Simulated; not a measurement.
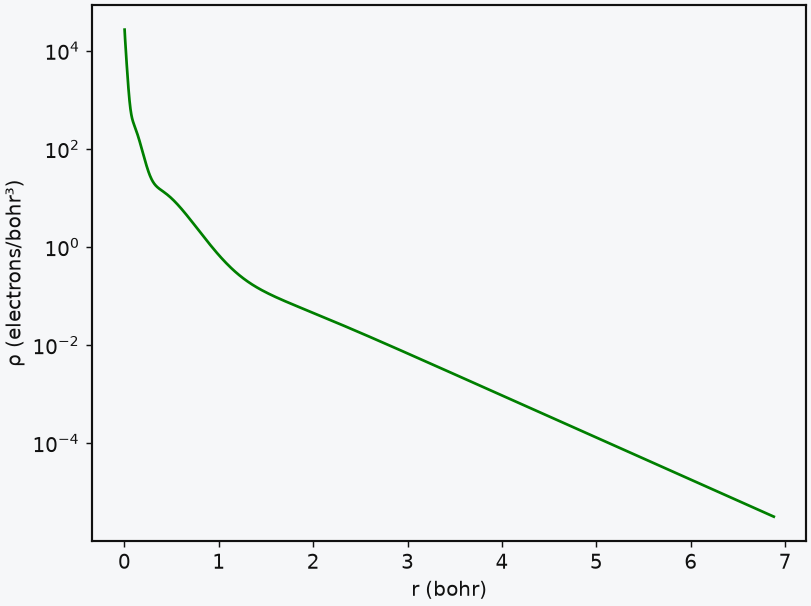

The As⁺ ion; electrons: [Ar] 3d10 4s2 4p2 (open shells shared over both j by 2j + 1). All numbers are computed, not measured: Dirac Kohn-Sham, BLYP, spin-unpolarised, spherical densities, point nucleus (the in-house radial solver).

```
Z 33
configuration [Ar] 3d10 4s2 4p2
relativity Dirac
functional b88,lyp
spin unpolarised
j_filling average
nucleus point
c 137.035999084
```

The plot shows the electron density ρ(r) on a logarithmic scale.

Describe it and give its main numbers.

Answer. The density falls from 27000 electrons/bohr³ at the inner end (r = 0.0015 bohr) to 0.001 at r = 3.97 bohr, a common measure of the size of an atom or ion. The steps in the slope mark the shells; the radial density has its minima at 0.067 and 0.31 bohr.

Cost: the run behind this took 0.11 s (wall time) on one thread (processor not recorded).
